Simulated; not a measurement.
# Bilayer P: surface electronic structure, part 2 of 3

Wanted: the bands by layer, the work function or ionisation potential, and valence spectra of bilayer P.

DFT, PBE, plane-wave PAW, default files, scalar-relativistic.

So far, work function, upper face (eV): step 3 (relaxation) 4.35.

### 4. Layer-resolved bands, DOS and potential

The main run: bands along the zone's path, each state's share in the top and middle regions, the DOS and the planar potential.

File input.yaml:

```yaml
crystal:
  lattice:
    - [4.3793, 0.0, 0.0]
    - [0.0, 3.3164, 0.0]
    - [0.0, 0.0, 22.37276816]
  atoms:
    - { symbol: P, position: [0.4193291259, 0.5, 0.6609755548] }
    - { symbol: P, position: [0.0806708741, 0.0, 0.6609755548] }
    - { symbol: P, position: [0.9199476442, 0.0, 0.5656110024] }
    - { symbol: P, position: [0.5800523558, 0.5, 0.5656110024] }
    - { symbol: P, position: [0.4199476442, 0.0, 0.4343889976] }
    - { symbol: P, position: [0.0800523558, 0.5, 0.4343889976] }
    - { symbol: P, position: [0.9193291259, 0.5, 0.3390244452] }
    - { symbol: P, position: [0.5806708741, 0.0, 0.3390244452] }
kpoints:
  mp_grid: { grid: [6, 8, 1] }
scf:
  occupations: { method: fermi_dirac, width: 0.02 }
  n_extra_bands: 8
hamiltonian:
  xc: pbe
  pseudopotentials: { kind: paw }
output:
  forces: true
  write_potential: true
  volumetric_format: []
  efg: { contact_densities: true }
  dos:
    projected: true
    de: 0.05
    e_range: [-30, 12]
    method: { smearing: { sigma: 0.12, scheme: gaussian } }
  eigenstates:
    kpoints:
      - [0.5, 0.0, 0.0]
      - [0.45, 0.0, 0.0]
      - [0.4, 0.0, 0.0]
      - [0.35, 0.0, 0.0]
      - [0.3, 0.0, 0.0]
      - [0.25, 0.0, 0.0]
      # [... 40 more points ...]
      - [0.5, 0.07142857, 0.0]
      - [0.5, 0.03571429, 0.0]
    e_range: [-8.0, 6.0]
    unfold:
      supercell_matrix: [[1, 0, 0], [0, 1, 0], [0, 0, 1]]
      layers: { axis: 3, edges: [0.15644, 0.417614, 0.582386, 0.582832, 0.84356] }
```

Launch:

```console
> dft run input.yaml --threads 2 --pin off --max-ram 4096MiB --backend cpu --events-out ev --progress --plain --runs-dir out
```

Numbers of over 12 decimals in the logs are rounded to 6 here.

What it wrote:

```text
[...]
Crystal: 8 atoms, lattice volume = 324.931 Å³
Basis set: ecut = 420 eV, 6403 PW (Γ), exchange–correlation on 60×48×300 points (8 copies of the dense FFT grid, shifted against one another)
Bands: 28, of which v1, the nominal top of the filled ones, is band 20 counted from 1 (19 counted from 0)
Symmetry: 8 space group operations
[...]
k-points: 20 of 48
[...]
SCF iter   1: F=—  HF=-6045.249878 eV  |F-HF|=—  |Δ(HF+E_count)|=         —  Δρ=1.77e-3  dr2=8.51e-2  ethr=1.77e-3  ⟨swp⟩=10.4  Hψ=3926  notcnv=0
[...]
SCF iter   7: F=-6045.241436 eV  HF=-6045.241436 eV  |F-HF|=3.80e-8  |Δ(HF+E_count)|=   1.12e-8  Δρ=4.07e-6  dr2=7.36e-8  ethr=2.50e-10  ⟨swp⟩=18.4  Hψ=5379  notcnv=0
SCF 1 converged in 7 iterations: F = -6045.241436 eV  dr2 = 7.36e-8
[...]
SCF converged after 7 iterations
Free energy (F): -6045.241436 eV
[...]
Internal energy: -6045.241404 eV  (E = F + TS)
E sigma→0 (E₀):  -6045.241420 eV
Entropy (-TS):   -0.000033 eV (-0.004 meV/atom)
Fermi energy:    1.328866 eV
[...]
--- Forces (eV/Å), atoms counted from 1 ---
  atom   1  P      0.00488963     0.00000000     0.11578228
  atom   2  P     -0.00488963     0.00000000     0.11578228
  atom   3  P      0.01057015     0.00000000     0.04453786
  atom   4  P     -0.01057015     0.00000000     0.04453786
  atom   5  P      0.01057015     0.00000000    -0.04453786
  atom   6  P     -0.01057015     0.00000000    -0.04453786
  atom   7  P      0.00488963     0.00000000    -0.11578228
  atom   8  P     -0.00488963     0.00000000    -0.11578228
  max |Σ_I F_I| component: 8.33e-17 eV/Å
[...]
atom   1  P  V_zz =    -8.050500   η = 0.0585   by run symmetry: allowed
            electrostatic potential = -1486.119332 V   contact ρ = 16026.403053 e/Å³
  atom   2  P  V_zz =    -8.050500   η = 0.0585   by run symmetry: allowed
            electrostatic potential = -1486.119332 V   contact ρ = 16026.403053 e/Å³
  atom   3  P  V_zz =    -7.383732   η = 0.0489   by run symmetry: allowed
            electrostatic potential = -1486.046355 V   contact ρ = 16026.738194 e/Å³
  atom   4  P  V_zz =    -7.383732   η = 0.0489   by run symmetry: allowed
            electrostatic potential = -1486.046355 V   contact ρ = 16026.738194 e/Å³
  atom   5  P  V_zz =    -7.383732   η = 0.0489   by run symmetry: allowed
            electrostatic potential = -1486.046355 V   contact ρ = 16026.738194 e/Å³
  atom   6  P  V_zz =    -7.383732   η = 0.0489   by run symmetry: allowed
            electrostatic potential = -1486.046355 V   contact ρ = 16026.738194 e/Å³
  atom   7  P  V_zz =    -8.050500   η = 0.0585   by run symmetry: allowed
            electrostatic potential = -1486.119332 V   contact ρ = 16026.403053 e/Å³
  atom   8  P  V_zz =    -8.050500   η = 0.0585   by run symmetry: allowed
            electrostatic potential = -1486.119332 V   contact ρ = 16026.403053 e/Å³
--- Band table (eV; the first three rows and the last of 20) ---
  k-point 0: bands = [... 16 lower, -1.0469, -0.9489, 0.1960, 1.2115, 1.4467, 1.9761, 2.0316, 2.2853, ... 4 higher]
  k-point 1: bands = [... 16 lower, -1.3878, -0.8451, 0.2536, 1.0180, 1.6077, 2.1482, 3.1443, 3.3533, ... 4 higher]
  k-point 2: bands = [... 16 lower, -1.2549, -0.7131, 0.0423, 0.2695, 1.6403, 1.8530, 2.3267, 2.8288, ... 4 higher]
  k-point 19: bands = [... 16 lower, -0.7681, -0.7681, -0.7681, -0.7681, 3.1704, 3.1704, 3.1704, 3.1704, ... 4 higher]
```

Elapsed: 20 s, on 2 threads of Arm Neoverse V1, shared host; peak memory 0.61 GiB.

Numbers from this step:

```yaml
free_energy: -6045.2414 eV
fermi_energy: 1.329 eV
gap_by_band_count: 0.2353 eV
share_of_occupied_states_in_no_projected_shell: 0.0161 of the occupied states in the window
dos_at_the_fermi_level: 0.2054 states/eV/cell
work_function_upper_face: 4.331 eV
work_function_lower_face: 4.331 eV
```

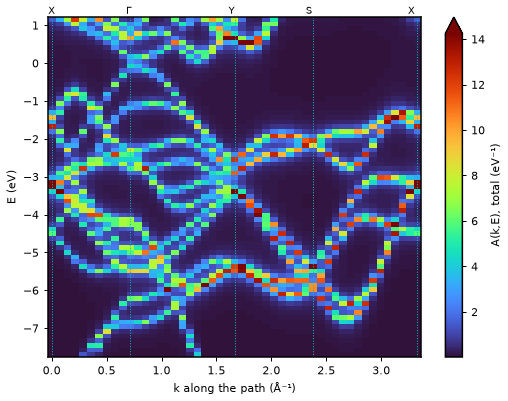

A(k,E), total over k along the path and E. Zero: Fermi level.

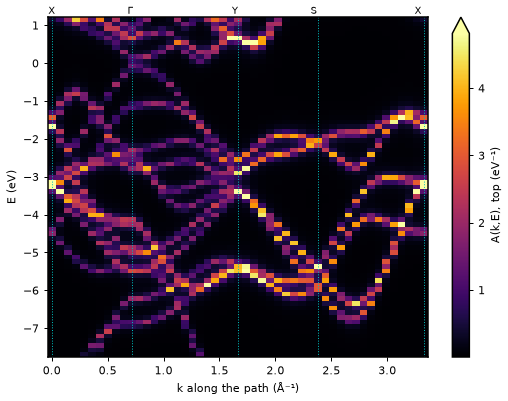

A(k,E), top over k along the path and E. Zero: Fermi level.

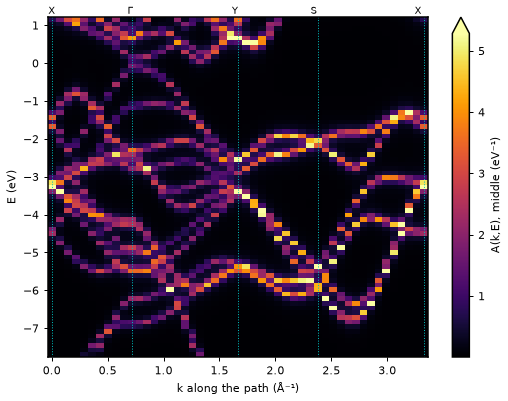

A(k,E), middle over k along the path and E. Zero: Fermi level.

Peaks of A(k,E) at the labelled points: for each region the eleven nearest the zero at most, each over 6 % of that point's highest, and the highest may be left out; weight and spread sum the levels within three half widths or 0.3 eV, so near peaks share levels. Peaks of the spectral function, the first 40 of 69 rows:

| point | weight on | E (eV) | A (1/eV) | weight near the peak | rms spread of levels (eV) |
| --- | --- | --- | --- | --- | --- |
| X | total | -4.44 | 12.39 | 2 | 0 |
| X | total | -3.26 | 21.79 | 6 | 0.067 |
| X | total | -3.14 | 16.26 | 6 | 0.067 |
| X | total | -1.66 | 12.75 | 4 | 0.136 |
| X | total | -1.4 | 13.17 | 4 | 0.136 |
| X | top | -4.44 | 3.779 | 0.61 | 0 |
| X | top | -3.24 | 7.411 | 1.943 | 0.062 |
| X | top | -3.14 | 5.613 | 1.943 | 0.062 |
| X | top | -1.66 | 4.721 | 1.383 | 0.136 |
| X | top | -1.4 | 4.222 | 1.383 | 0.136 |
| X | middle | -4.44 | 4.815 | 0.778 | 0 |
| X | middle | -3.3 | 8.84 | 2.1 | 0.071 |
| X | middle | -3.14 | 5.01 | 2.1 | 0.071 |
| X | middle | -1.66 | 3.272 | 1.223 | 0.134 |
| X | middle | -1.4 | 4.684 | 1.223 | 0.134 |
| Γ | total | -2.58 | 7.117 | 3 | 0.177 |
| Γ | total | -2.38 | 8.029 | 3 | 0.129 |
| Γ | total | -2.28 | 7.983 | 2 | 0.049 |
| Γ | total | -1.14 | 6.326 | 1 | 0 |
| Γ | total | -0.12 | 6.725 | 2 | 0.118 |
| Γ | total | 0.12 | 6.788 | 2 | 0.118 |
| Γ | total | 0.68 | 10.04 | 3 | 0.135 |
| Γ | total | 0.96 | 6.812 | 2 | 0.127 |
| Γ | top | -2.58 | 2.172 | 0.908 | 0.176 |
| Γ | top | -2.38 | 2.237 | 0.849 | 0.13 |
| Γ | top | -2.28 | 2.132 | 0.542 | 0.049 |
| Γ | top | -1.14 | 2.088 | 0.33 | 0 |
| Γ | top | -0.12 | 2.101 | 0.633 | 0.118 |
| Γ | top | 0.12 | 2.174 | 0.633 | 0.118 |
| Γ | top | 0.68 | 2.968 | 0.947 | 0.137 |
| Γ | top | 0.96 | 2.446 | 0.679 | 0.127 |
| Γ | middle | -2.58 | 2.757 | 1.176 | 0.177 |
| Γ | middle | -2.38 | 3.532 | 1.295 | 0.126 |
| Γ | middle | -2.28 | 3.702 | 0.911 | 0.049 |
| Γ | middle | -1.14 | 2.144 | 0.338 | 0 |
| Γ | middle | -0.12 | 2.519 | 0.73 | 0.118 |
| Γ | middle | 0.12 | 2.415 | 0.73 | 0.118 |
| Γ | middle | 0.66 | 4.186 | 1.097 | 0.125 |
| Γ | middle | 0.96 | 1.904 | 0.636 | 0.125 |
| Y | total | -5.46 | 14.48 | 4 | 0.064 |

The DOS has structure finer than the step of the table below, so its rows give means over 1 eV, whole bins alone (the curve runs from -17.7 to 0.925 eV). Peaks (eV: height): total -5.7: 6.03, -5.4: 5.79, -4.1: 8.02, -3.2: 4.90, -2.4: 5.55, -1.9: 7.46, 0.7: 5.16; P 3p -6.3: 3.82, -5.8: 5.38, -5.4: 4.75, -4.1: 6.94, -3.2: 4.29, -2.4: 4.57, -1.9: 6.21; P 3s -15.1: 1.83, -14.5: 1.73, -13.7: 2.17, -13.1: 3.20, -12.6: 2.42, -10.4: 2.94, -9.8: 2.71.

Table of DOS by E, zero at the Fermi level; means over each step; values in states/eV/cell:

| E (eV) | total | P 3p | P 3s |
| --- | --- | --- | --- |
| -17 | 0 | 0 | 0 |
| -16 | 0.515 | 0.0848 | 0.428 |
| -15 | 1.55 | 0.390 | 1.16 |
| -14 | 2.15 | 0.609 | 1.53 |
| -13 | 2.81 | 0.759 | 2.04 |
| -12 | 1.03 | 0.295 | 0.727 |
| -11 | 0.792 | 0.309 | 0.475 |
| -10 | 3.47 | 1.36 | 2.08 |
| -9 | 1.60 | 0.696 | 0.884 |
| -8 | 0.845 | 0.415 | 0.420 |
| -7 | 1.86 | 1.37 | 0.457 |
| -6 | 4.20 | 3.78 | 0.349 |
| -5 | 3.81 | 3.15 | 0.590 |
| -4 | 4.82 | 4.21 | 0.504 |
| -3 | 3.82 | 3.32 | 0.398 |
| -2 | 4.99 | 4.14 | 0.715 |
| -1 | 1.62 | 1.35 | 0.209 |
| 0 | 0.592 | 0.470 | 0.0758 |

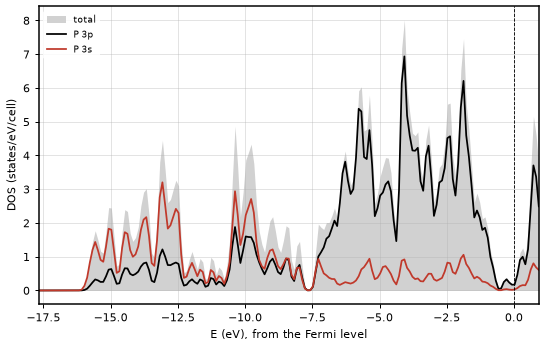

DOS, plotted against E.

Sums over each group's atoms; a table of it gives point samples, which can step over narrow peaks. The DOS of the group by E, zero at the Fermi level; 7 of 8 lines; values in states/eV:

| E (eV) | layer 2: P 3p | layer 3: P 3p | layer 1: P 3p | other layers: P 3p | layer 2: P 3s | layer 3: P 3s | layer 1: P 3s |
| --- | --- | --- | --- | --- | --- | --- | --- |
| -16 | 0.00406 | 0.00406 | 0.00582 | 0.00582 | 0.0405 | 0.0405 | 0.0336 |
| -14 | 0.142 | 0.142 | 0.134 | 0.134 | 0.332 | 0.332 | 0.309 |
| -12 | 0.0732 | 0.0732 | 0.0722 | 0.0722 | 0.175 | 0.175 | 0.178 |
| -10 | 0.378 | 0.378 | 0.330 | 0.330 | 0.518 | 0.518 | 0.500 |
| -8 | 0.147 | 0.147 | 0.172 | 0.172 | 0.163 | 0.163 | 0.143 |
| -6 | 0.774 | 0.774 | 0.799 | 0.799 | 0.0599 | 0.0599 | 0.0582 |
| -4 | 1.42 | 1.42 | 1.51 | 1.51 | 0.208 | 0.208 | 0.170 |
| -2 | 1.14 | 1.14 | 1.20 | 1.20 | 0.238 | 0.238 | 0.178 |
| 0 | 0.0588 | 0.0588 | 0.0592 | 0.0592 | 0.0107 | 0.0107 | 0.00574 |

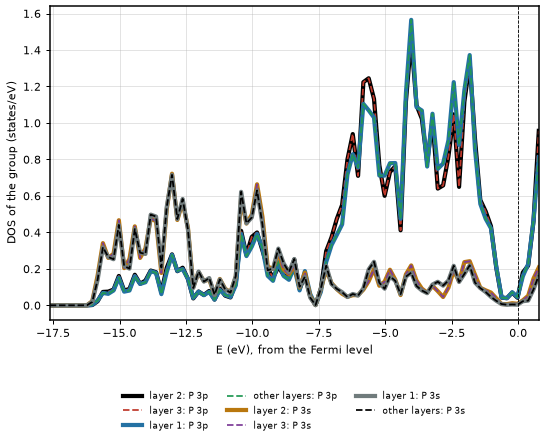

DOS of the group against E.

This run's widths, added to any smearing of the DOS itself: Gaussian 0.2 eV, Lorentzian 0.05 eV plus 0.08 an eV of depth. Intensity against binding energy, zero at the Fermi level; values in % of the maximum within 13 eV:

| binding energy (eV) | 21.2 eV | 60 eV | 1486.7 eV | 8047.8 eV |
| --- | --- | --- | --- | --- |
| 0 | 4.62 | 4.71 | 4.80 | 3.19 |
| 2 | 94.5 | 94.7 | 94.7 | 62.0 |
| 4 | 94.9 | 92.4 | 86.1 | 51.4 |
| 6 | 68.7 | 66.2 | 60.6 | 35.0 |
| 8 | 16.0 | 23.2 | 39.9 | 38.6 |
| 10 | 25.8 | 47.0 | 95.6 | 99.3 |
| 12 | - | 25.9 | 58.0 | 62.2 |
| 14 | - | 33.3 | 76.5 | 82.8 |
| 16 | - | 12.2 | 29.3 | 32.1 |

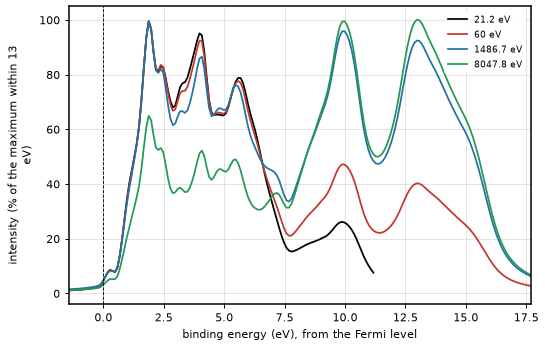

Intensity, plotted against binding energy.

Maxima picked by a test of local sharpness, so broad peaks and shoulders can be missing; peaks within 0.45 eV of a curve's cut are left out. Valence peaks, by row:

| photon energy (eV) | binding energy (eV) | height (% of the maximum within 13 eV) | main shell | its share (%) |
| --- | --- | --- | --- | --- |
| 21.2 | 9.9 | 26.17 | P 3p | 79 |
| 21.2 | 5.65 | 79.01 | P 3p | 97.38 |
| 21.2 | 4 | 95.5 | P 3p | 97.58 |
| 21.2 | 2.4 | 83.46 | P 3p | 96.97 |
| 21.2 | 1.9 | 100 | P 3p | 96.88 |
| 21.2 | 0.3 | 8.673 | P 3p | 97.36 |
| 60 | 13 | 40.28 | P 3s | 72.42 |
| 60 | 9.9 | 47.29 | P 3s | 60.41 |
| 60 | 5.6 | 77.72 | P 3p | 85.98 |
| 60 | 4.8 | 66.18 | P 3p | 83.7 |
| 60 | 4 | 92.97 | P 3p | 87.79 |
| 60 | 2.4 | 83.9 | P 3p | 85.07 |
| 60 | 1.9 | 100 | P 3p | 84.86 |
| 60 | 0.3 | 8.621 | P 3p | 86.05 |
| 1487 | 13 | 92.59 | P 3s | 92.16 |
| 1487 | 9.95 | 96.09 | P 3s | 87.28 |
| 1487 | 5.5 | 76.36 | P 3p | 56.57 |
| 1487 | 4.8 | 67.83 | P 3p | 53.11 |
| 1487 | 4.05 | 87.01 | P 3p | 60.78 |
| 1487 | 3.2 | 66.87 | P 3p | 63.39 |
| 1487 | 2.4 | 82.4 | P 3p | 55.84 |
| 1487 | 1.9 | 100 | P 3p | 55.14 |
| 1487 | 0.3 | 8.452 | P 3p | 57.18 |
| 8048 | 13 | 100.2 | P 3s | 98.22 |
| 8048 | 9.95 | 99.73 | P 3s | 96.99 |
| 8048 | 7.15 | 36.79 | P 3s | 90.05 |
| 8048 | 5.45 | 49.15 | P 3s | 78.67 |
| 8048 | 4.8 | 45.54 | P 3s | 80.56 |
| 8048 | 4.05 | 52.37 | P 3s | 75.18 |
| 8048 | 3.15 | 38.75 | P 3s | 73.58 |
| 8048 | 2.4 | 53.25 | P 3s | 78.77 |
| 8048 | 1.9 | 65.31 | P 3s | 79.25 |

The planar mean, electrostatic potential oscillates, so the rows of the table below give means over windows of 2 Å about each position, cut where the curve ends. Its maxima inside the range that stand out by 2 % of the span (Å: eV): 8.7: -0.929, 11.2: 2.80, 13.7: -0.929. Its minima: 7.6: -16.3, 9.7: -16.3, 12.7: -16.3, 14.8: -16.3.

From the Fermi level. The planar mean, electrostatic potential by z; means over each step:

| z (Å) | planar mean, electrostatic potential (eV) |
| --- | --- |
| 0 | 4.33 |
| 2 | 4.33 |
| 4 | 4.33 |
| 6 | 2.55 |
| 8 | -8.43 |
| 10 | -7.86 |
| 12 | -5.83 |
| 14 | -8.00 |
| 16 | -0.218 |
| 18 | 4.32 |
| 20 | 4.33 |
| 22 | 4.33 |

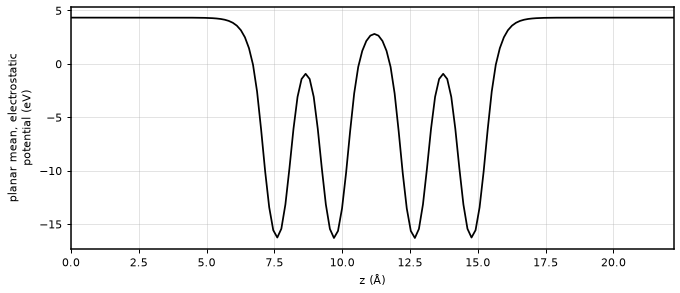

Planar mean, electrostatic potential, plotted against z.

The intensity has structure finer than the step of the table below, so its rows give means over 2 eV, whole bins alone (the curve runs from -17.7 to 1.43 eV). Peaks (eV: height): P K-beta -3.9: 100.0; P K-beta, E along x -3.8: 111; P K-beta, E along y -4.0: 96.3; P K-beta, E along z -2.0: 149; P L2,3 -13.1: 99.9, -10.0: 97.4, -2.0: 48.4.

Shapes are the site's partial DOS without matrix elements, which overweights lines from ligand s bands. Table of intensity by emission energy less the core level's binding energy, zero at the Fermi level; means over each step; values in % of the unpolarised maximum:

| emission energy less the core level's binding energy (eV) | P K-beta | P K-beta, E along x | P K-beta, E along y | P K-beta, E along z | P L2,3 |
| --- | --- | --- | --- | --- | --- |
| -16 | 5.49 | 5.76 | 5.45 | 5.26 | 35.0 |
| -14 | 13.0 | 13.9 | 14.8 | 10.4 | 83.7 |
| -12 | 14.2 | 12.3 | 19.2 | 11.0 | 69.8 |
| -10 | 22.6 | 22.7 | 25.2 | 20.0 | 81.1 |
| -8 | 26.6 | 27.6 | 25.8 | 26.2 | 42.5 |
| -6 | 72.6 | 72.5 | 80.5 | 64.8 | 31.0 |
| -4 | 92.6 | 99.7 | 88.0 | 90.0 | 33.7 |
| -2 | 83.2 | 84.8 | 44.0 | 121 | 36.6 |
| 0 | 16.2 | 16.3 | 6.16 | 25.9 | 4.41 |

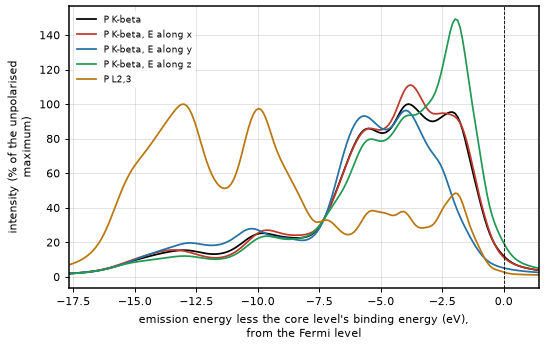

Intensity, plotted against emission energy less the core level's binding energy.

Sums over each group's atoms; left-over states aren't shared out by site. Site centres, by row:

| group | element | shell | occupied states | centre of occupied part (eV) | centre up to the window's top (eV) |
| --- | --- | --- | --- | --- | --- |
| layer 1 | P | 3s | 3.235 | -10.12 | -9.877 |
| layer 1 | P | 3p | 6.584 | -5.244 | -4.909 |
| layer 2 | P | 3s | 3.25 | -10.11 | -9.772 |
| layer 2 | P | 3p | 6.591 | -5.387 | -5.017 |
| layer 3 | P | 3s | 3.25 | -10.11 | -9.772 |
| layer 3 | P | 3p | 6.591 | -5.387 | -5.017 |
| other layers | P | 3s | 3.235 | -10.12 | -9.877 |
| other layers | P | 3p | 6.584 | -5.244 | -4.909 |

The spectra weight each projected shell by its atomic cross section (Dirac–Hartree–Slater) and angular factor, for unpolarised light with the analyser at 54.7° from the beam. Broadening, on top of any smearing of the DOS itself: a Gaussian of 0.2 eV and a Lorentzian of 0.05 eV plus 0.08 times the binding energy (full widths), Fermi edge at 77 K. Each atom is damped by exp[−depth/(λ cos θ)], θ = 30° from the normal, λ from the universal curve. Curves are cut 10 eV under the photon energy, above any shell that the free atom's threshold puts out of reach, or at the lower edge of the window: 11.2 eV at 21.2 eV, 17.7 eV at 60 eV, 17.7 eV at 1486.7 eV and 17.7 eV at 8047.8 eV. Dipole terms alone, which is rough above 3 keV; no background, satellites or final-state effects.

How the area divides among the shells (%):

| shell | 21.2 eV | 60 eV | 1486.7 eV | 8047.8 eV |
| --- | --- | --- | --- | --- |
| P 3s | 5.1 | 33.9 | 69.7 | 91.5 |
| P 3p | 94.9 | 66.1 | 30.3 | 8.5 |

Regions along c: top from 13.0 to 18.9 Å, middle from 9.3 to 13.0 Å.

States with weight above 0.08 nearest the zero at X of the zone, within the window kept, -7.9 to 1.2 eV (levels that the program groups as degenerate share a row):

| E (eV) | weight, total | weight, top | weight, middle |
| --- | --- | --- | --- |
| -4.45 | 2.00 | 0.61 | 0.78 |
| -3.30 | 2.00 | 0.38 | 1.22 |
| -3.25 | 2.00 | 0.87 | 0.25 |
| -3.14 | 2.00 | 0.69 | 0.63 |
| -1.67 | 2.00 | 0.74 | 0.51 |
| -1.40 | 2.00 | 0.64 | 0.72 |

States with weight above 0.08 nearest the zero at Γ of the zone, within the window kept, -7.9 to 1.2 eV (levels that the program groups as degenerate share a row):

| E (eV) | weight, total | weight, top | weight, middle |
| --- | --- | --- | --- |
| -2.81 | 1.00 | 0.32 | 0.35 |
| -2.59 | 1.00 | 0.31 | 0.38 |
| -2.38 | 1.00 | 0.28 | 0.44 |
| -2.28 | 1.00 | 0.26 | 0.47 |
| -1.13 | 1.00 | 0.33 | 0.34 |
| -0.12 | 1.00 | 0.31 | 0.38 |
| 0.12 | 1.00 | 0.32 | 0.35 |
| 0.65 | 1.00 | 0.27 | 0.46 |
| 0.70 | 1.00 | 0.32 | 0.36 |
| 0.96 | 1.00 | 0.36 | 0.27 |

States with weight above 0.08 nearest the zero at Y of the zone, within the window kept, -7.9 to 1.2 eV (levels that the program groups as degenerate share a row):

| E (eV) | weight, total | weight, top | weight, middle |
| --- | --- | --- | --- |
| -5.46 | 2.00 | 0.73 | 0.54 |
| -5.33 | 2.00 | 0.65 | 0.69 |
| -3.41 | 2.00 | 0.46 | 1.06 |
| -3.39 | 2.00 | 0.68 | 0.63 |
| -2.88 | 2.00 | 0.80 | 0.39 |
| -2.52 | 2.00 | 0.57 | 0.85 |
| 0.65 | 2.00 | 0.72 | 0.55 |
| 0.69 | 2.00 | 0.53 | 0.94 |
| 1.10 | 2.00 | 0.47 | 1.05 |

States with weight above 0.08 nearest the zero at S of the zone, within the window kept, -7.9 to 1.2 eV (levels that the program groups as degenerate share a row):

| E (eV) | weight, total | weight, top | weight, middle |
| --- | --- | --- | --- |
| -5.92 | 4.00 | 1.15 | 1.70 |
| -5.39 | 4.00 | 1.35 | 1.29 |
| -2.10 | 4.00 | 1.22 | 1.56 |

The largest force component on a free atom is 0.116 eV/Å. The relaxation held a dispersion term that this run leaves out, so the two needn't agree; the term doesn't enter the levels. At the Fermi level the DOS is 0.21 states/eV a cell, a small value.

(Part 2 of 3 ends here.)

[Logs are printed without paths, hosts, clocks, repeated set-up lines and the standing remarks that a program may print on its own settings, such as how far it seeks lower states.]

[Hosts, paths, dates, database ids (printed as entryN), source tags and the programs' standing remarks are cut or masked in the printed files.]

[Maps of the electrostatic potential energy from the program leave out the sawtooth potential of an applied field or a dipole correction, so their vacuum need not be flat; work functions include it.]
